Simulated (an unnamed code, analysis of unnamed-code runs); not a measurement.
# BP (F-43m): H_P, q = +1, part 2 of 2

How does the lattice of BP (F-43m) respond to H_P at charge +1, and which states lie at the filling edge? The model is a cell of 54 host atoms with 1 P taken out and 1 H put in.

unnamed code; plane-wave PAW DFT, PBE; relaxation and single points of a defect supercell at fixed charge in a uniform background.

So far. Step 2 (Relaxation, PBE): Among the atoms that came to bonding distance: B29–H10 1.22 Å (from 1.97).

### 3. Levels and charges at this geometry

Level of this step: plane-wave PAW DFT, PBE; single point of a charged defect supercell on the structure relaxed with PBE; PAW set soft_1 (unnamed code).

Defect states can disperse in a cell of this size, so the energy is taken again at a 2×2×2 shifted mesh, on the relaxed structure. This run also reports how far each state near the gap is spread, and the spin density at the nuclei.

The sampling is now a 2×2×2 shifted mesh.

Input file qp1_M1.point/input.yaml:

```yaml
crystal:
  checkpoint: "../qp1_M1.relax_smeared.run"
  host: checkpoint
total_charge: 1
basis:
  ecutwfc: 420
  xc_grid: 2
hamiltonian:
  xc: pbe
  pseudopotentials: { kind: paw, paw: { folder: soft_1 } }
kpoints:
  mp_grid: { grid: [2, 2, 2], shift: [0.5, 0.5, 0.5] }
magnetization:
  spin_polarized: true
  initial_magnetization: 1
  spin_locking: { lock_magnetization: hard }
scf:
  occupations: { method: fermi_dirac, width: 0.01 }
  max_iter: 80
output:
  forces: true
  eigenvalues: true
  charged_corrections:
    epsilon: 9.31
    static_epsilon: 9.42
    defect_position: [0.25, 0.583333, 0.583333]
  eigenstates: { localisation: true }
  populations: true
  efg: {}
checkpoint:
  read: "../qp1_M1.relax_smeared.run"
  write: "../qp1_M1.point.run"
  compress: false
  write_wavefunctions: false
  write_every: 100000
```

Started as:

```bash
> dft run input.yaml --threads 4 --pin off --max-ram 7536MiB --backend cpu --events-out ev --progress --plain --runs-dir out
```

Numbers of over 12 decimals in the logs are rounded to 6 here.

The log of the run:

```text
[...]
crystal.checkpoint: the structure is that of <dir>, a `relax` run, at its step 10: its result, under pbe at a charge of 1 e; 54 atoms read, 0 with a starting moment; crystal.structure_sha256 for this input is
[...]
Crystal: 54 atoms, lattice volume = 635.029 Å³
Basis set: ecut = 420 eV, 12339 PW (Γ), exchange–correlation on 144×144×144 points (8 copies of the dense FFT grid, shifted against one another)
Bands: 160, of which v1, the nominal top of the filled ones, is band 106 counted from 1 (105 counted from 0)
Symmetry: 1 space group operations
[...]
k-points: 4 of 8 (time reversal used)
[...]
Starting moments: Σ|m| = 1 μB on 54 of 54 sites; this step starts from the density that it was given
[...]
SCF iter   1: F=—  HF=-23900.926515 eV  |F-HF|=—  |Δ(HF+E_count)|=         —  Δρ=3.70e-3 (↑3.43e-3 ↓3.70e-3)  dr2=3.62e-1  dr2_m=8.76e-3  M=1.000 μB ∫|m|=1.093 μB  β_m=0.30  ethr=1.79e-4  ⟨swp⟩=5.5  Hψ=9175  notcnv=0
[...]
spin=Collinear: Resta preconditioning applied to the charge; magnetization (m = ρ↑ − ρ↓) channel mixes plain (no charge-response kernel on spin).
SCF iter   2: F=—  HF=-23900.883983 eV  |F-HF|=—  |Δ(HF+E_count)|=   4.25e-2  Δρ=2.68e-3 (↑2.50e-3 ↓2.68e-3)  dr2=1.82e-1  dr2_m=5.38e-3  M=1.000 μB ∫|m|=1.095 μB  β_m=0.65  ethr=1.72e-4  ⟨swp⟩=1.6  Hψ=1292  notcnv=0
[...]
SCF iter   9: F=-23900.855792 eV  HF=-23900.855792 eV  |F-HF|=1.20e-9  |Δ(HF+E_count)|=   3.15e-8  Δρ=3.07e-7 (↑2.58e-7 ↓3.07e-7)  dr2=2.68e-9  dr2_m=4.41e-11  M=1.000 μB ∫|m|=1.110 μB  ethr=2.62e-11  ⟨swp⟩=3.5  Hψ=2894  notcnv=0
SCF 1 converged in 9 iterations: F = -23900.855792 eV  dr2 = 2.68e-9
[...]
SCF converged after 9 iterations
Stability checked in part: among states of this total moment the steps that led to this state did not find it unstable. No probe was made; neither looks for a lower state of another moment (fixed_total_moment; see scf.lower_state_search)
Magnetization: 1.0000 μB (106.0000 up, 105.0000 down)
Absolute magnetization: 1.1132 μB (∫|ρ↑−ρ↓|, with the PAW one-centre terms)
[...]
Per-site moments (μB) at R_I (Å): [(0.00140818, 0.810291), (-0.000311538, 0.811214), (0.00273851, 0.808721), [... 51 left out ...]
Free energy (F): -23900.855792 eV
[...]
Internal energy: -23900.855792 eV  (E = F + TS)
E sigma→0 (E₀):  -23900.855792 eV
Fermi energy:    8.986252 (↑ 9.259692, ↓ 8.662141) eV
[...]
--- Forces (eV/Å), atoms counted from 1 ---
  atom   1  B      0.01735476    -0.00151827     0.03855986
  atom   2  P     -0.02230287     0.00544563     0.00637928
  [... 1 atom left out ...]
  atom   4  P     -0.02839989     0.28547780    -0.02506500
  [... 3 atoms left out ...]
  atom   8  P     -0.16999237    -0.06070713    -0.13928264
  [... 1 atom left out ...]
  atom  10  H      0.12508036    -0.12828383     0.12118930
  [... 6 atoms left out ...]
  atom  17  B     -0.07842414     0.09065051     0.20702638
  [... 4 atoms left out ...]
  atom  22  P     -0.03281708     0.00837465    -0.28055380
  [... 3 atoms left out ...]
  atom  26  P     -0.19389888     0.10093612     0.08231486
  [... 2 atoms left out ...]
  atom  29  B      0.24016949    -0.26331645     0.24148038
  [... 3 atoms left out ...]
  atom  33  B      0.20613621     0.09113616    -0.07858918
  [... 1 atom left out ...]
  atom  35  B     -0.07826577    -0.21842282    -0.07733661
  [... 10 atoms left out ...]
  atom  46  P     -0.14144068    -0.06157515    -0.16820724
  [... 8 atoms left out ...]
  max |Σ_I F_I| component: 2.52e-6 eV/Å
--- PAW observables at the nuclei: V_zz in 10²¹ V/m², potentials from the cell's mean, atoms counted from 1 ---
  [... 6 lines on atoms farther from the defect left out ...]
  atom   4  P  V_zz =    -0.893624   η = 0.4532   by run symmetry: allowed
            electrostatic potential = -1495.231001 V   contact ρ = 16109.844709 e/Å³   contact ρ_s (e/Å³): all electrons +0.083916, valence +0.082024
  [... 6 lines on atoms farther from the defect left out ...]
  atom   8  P  V_zz =    +1.325324   η = 0.2535   by run symmetry: allowed
[...]
atom  10  H  V_zz =    +1.782122   η = 0.0035   by run symmetry: allowed
[...]
atom  17  B  V_zz =    +2.683875   η = 0.0232   by run symmetry: allowed
[...]
atom  22  P  V_zz =    -1.011631   η = 0.3760   by run symmetry: allowed
[...]
atom  26  P  V_zz =    +1.288991   η = 0.2719   by run symmetry: allowed
[...]
atom  29  B  V_zz =    -0.674987   η = 0.0681   by run symmetry: allowed
[...]
atom  33  B  V_zz =    +2.684453   η = 0.0233   by run symmetry: allowed
[...]
atom  35  B  V_zz =    +2.656346   η = 0.0146   by run symmetry: allowed
[...]
atom  46  P  V_zz =    +1.324536   η = 0.2522   by run symmetry: allowed
[...]
--- Charged-cell corrections in eV (Makov–Payne, q = +1.000 e, ε = 9.310 of the electrons, 9.420 with the ions) ---
[...]
E_corr1          = +0.259865  (monopole, q²α_M/2εL)
  F Makov-Payne    = n/a  (the rows are of the electrons' constant alone; dft place-levels tells what screens the charge)
[...]
--- Band table (eV; the first three rows and the last of 8) ---
[...]
[... further k-points left out ...]
--- Löwdin populations: 54 sites ---
  site symbol       q [e]    m [muB]
     0      B      3.6159     0.0025
     1      P      4.2952    -0.0006
  [... 1 atom left out ...]
     3      P      4.2779     0.0085
  [... 3 atoms left out ...]
     7      P      4.2783    -0.0101
  [... 1 atom left out ...]
     9      H      0.9286     0.0073
  [... 6 atoms left out ...]
    16      B      3.4194     0.2519
  [... 4 atoms left out ...]
    21      P      4.2779     0.0054
  [... 3 atoms left out ...]
    25      P      4.2783    -0.0082
  [... 2 atoms left out ...]
    28      B      3.6393     0.0389
  [... 3 atoms left out ...]
    32      B      3.4193     0.2517
  [... 1 atom left out ...]
    34      B      3.4252     0.2669
  [... 10 atoms left out ...]
    45      P      4.2783    -0.0101
  [... 8 atoms left out ...]
  spilling = 0.008019 (of n_electrons = 211.000000)
```

Run time: 73 s. Hardware: 4 threads of Arm Neoverse V1, shared host; peak memory 2.4 GiB; 4.7 min of CPU time.

Under PBE at a 2×2×2 shifted mesh the largest force component on this structure is 0.29 eV/Å, so it isn't at rest in these settings.

From eigenstates.tsv, first k-point; energies on the run's zero. The participation number counts the atoms that a state is spread over, of 54; bands count from 0.

```tsv
spin	band	energy (eV)	occupation	participation	largest share on	share
down	99	7.394	1.00	45.1	P6	0.03
down	100	7.602	1.00	48.0	B23	0.04
down	101	7.617	1.00	45.9	B45	0.03
down	102	7.704	1.00	45.6	B9	0.04
down	103	8.338	1.00	45.4	B13	0.03
down	104	8.368	1.00	45.9	B9	0.04
down	105	9.329	0.00	16.2	B35	0.16
down	106	10.108	0.00	12.5	B35	0.23
down	107	10.361	0.00	20.2	B17	0.14
down	108	10.581	0.00	51.6	P50	0.03
down	109	10.673	0.00	37.0	B33	0.08
up	100	7.577	1.00	47.0	B23	0.04
up	101	7.600	1.00	45.4	B45	0.03
up	102	7.677	1.00	44.2	B9	0.04
up	103	8.270	1.00	42.6	B17	0.04
up	104	8.335	1.00	44.8	B9	0.04
up	105	9.016	1.00	17.6	B35	0.16
up	106	9.734	0.00	10.5	B35	0.25
up	107	10.062	0.00	10.2	B17	0.21
up	108	10.569	0.00	51.6	P36	0.03
up	109	10.602	0.00	49.0	B17	0.04
up	110	10.652	0.00	50.5	B35	0.03
```

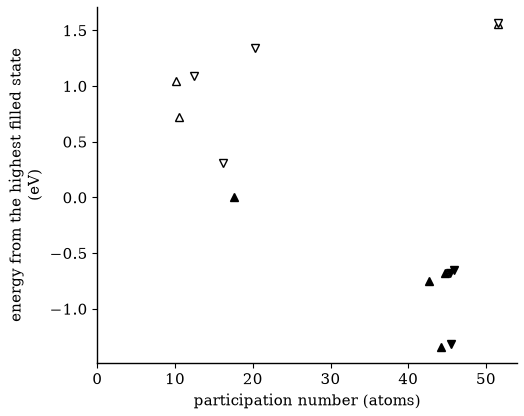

States next to the filling edge at the first k-point: energy against spread. Filled marks are occupied, open marks empty; triangles up and down are the spins.

Valence electrons by atom (Löwdin), nearest atoms first, with the excess over far atoms of the same element, which can also hold differences between inequivalent host sites (the log counts sites from 0):

```tsv
atom	distance from the centre (Å)	electrons	excess
H10	0.84	0.929	-
B29	2.06	3.639	0.037
B33	2.29	3.419	-0.183
B17	2.29	3.419	-0.183
B35	2.29	3.425	-0.177
P8	3.21	4.278	-0.017
P26	3.21	4.278	-0.017
P46	3.21	4.278	-0.017
```

The largest moments in the atoms' spheres: B35 0.09, B17 0.09, B33 0.09, H10 0.01, B49 0.01, B23 0.01 μB.

Isotropic hyperfine couplings from the contact spin densities (Fermi contact term with core polarisation, no dipolar part), the largest:

```tsv
atom	isotope	distance from the centre (Å)	contact spin density (e/Å³)	A (MHz)
H10	1H	0.84	0.0779	51.6
B29	11B	2.06	0.182	38.6
B35	11B	2.29	0.154	32.7
B49	11B	4.96	0.150	31.8
B17	11B	2.29	0.145	30.9
B33	11B	2.29	0.145	30.8
B31	11B	4.96	0.141	29.9
B53	11B	4.96	0.141	29.9
P22	31P	3.21	0.0978	26.2
P6	31P	3.21	0.0978	26.2
```

From the caveats of place-levels on the PBE run of this state at a 2×2×2 shifted mesh, each cut to its opening words:

- charge +1 (1 μB): it parts from the run at its places by a charge that spreads by about 1.5 Å along one vector (1.4 Å or more is wide), by its potential at epsilon 9.31, taken [...]
- charge +1 (1 μB): its alignment with the host at atomic sites is doubtful: the mean over the far sites moves by -0.1633 eV from their farther parts to their nearer, more than [...]
- charge +1 (1 μB): the host's ions (past the first shell or, of a walk that freed a part, those that it held) aren't shown at rest: they stand up to 0.022 Å off their sites, 1.46 [...]
- charge +1 (1 μB): its moments are held at its close (magnetization.spin_locking), by a field of 0.030 eV a Bohr magneton, and its energy and levels are of the state that this [...]

### 4. Results

```json
{
 "charge": "+1",
 "total moment": "1.00 μB, locked in the input",
 "energy gained in the first finished relaxation of this state as set up": "3.60 eV, from the randomly displaced start",
 "largest displacement from the ideal sites": "0.84 Å",
 "neighbours of H10": "B 1.22, P 2.57, P 2.57, P 2.58, B 2.69, B 2.69, B 2.69 Å",
 "correction by place-levels, image charge and alignment (PBE)": "-0.19 eV",
 "move of H10 off its site": "0.84 Å",
 "states at the filling edge": "highest filled above lowest empty"
}
```

What this shows: At charge +1 the cell relaxes by 3.60 eV from its start (a figure that depends in part on that start) in its first finished relaxation; after the last one (PBE) atoms stand up to 0.84 Å from the ideal sites. place-levels (PBE) holds charge +1 at 1 μB, and puts (+1/0) at 0.24 eV above the valence top, with a gap of 1.25 eV. The energy fell by 3.599 eV from the randomly displaced start; against the sites as typed, H10 ends farthest off, by 0.84 Å, once the mean shift is taken out. H10 ends 0.84 Å from where it was put, so the defect's name tells the start alone. Against a neutral run at the same places, place-levels reads the difference in charge as wide (1.45 Å where it is widest against the cell, wide from 1.36 Å); the carrier so read can be that of either run. Under PBE at a 2×2×2 shifted mesh, the highest filled level lies above the lowest empty one, over k-points or spin channels, under a smearing of 0.01 eV. What this leaves open: PBE makes the gap too small and tends to spread out bound carriers; force components of up to 0.29 eV/Å remain in a run at the final settings.

[Logs are printed without paths, hosts, clocks, repeated set-up lines and the standing remarks that a program may print on its own settings, such as how far it seeks lower states.]

[Hosts, paths, dates, database ids (printed as entryN), source tags and the programs' standing remarks are cut or masked in the printed files.]

[A defect's name tells the site on which it was built; relaxed atoms can leave that site.]

[For some hosts the program warned that the k-mesh of the response run may be too coarse for force constants and the static dielectric constant; such warnings are not shown here.]
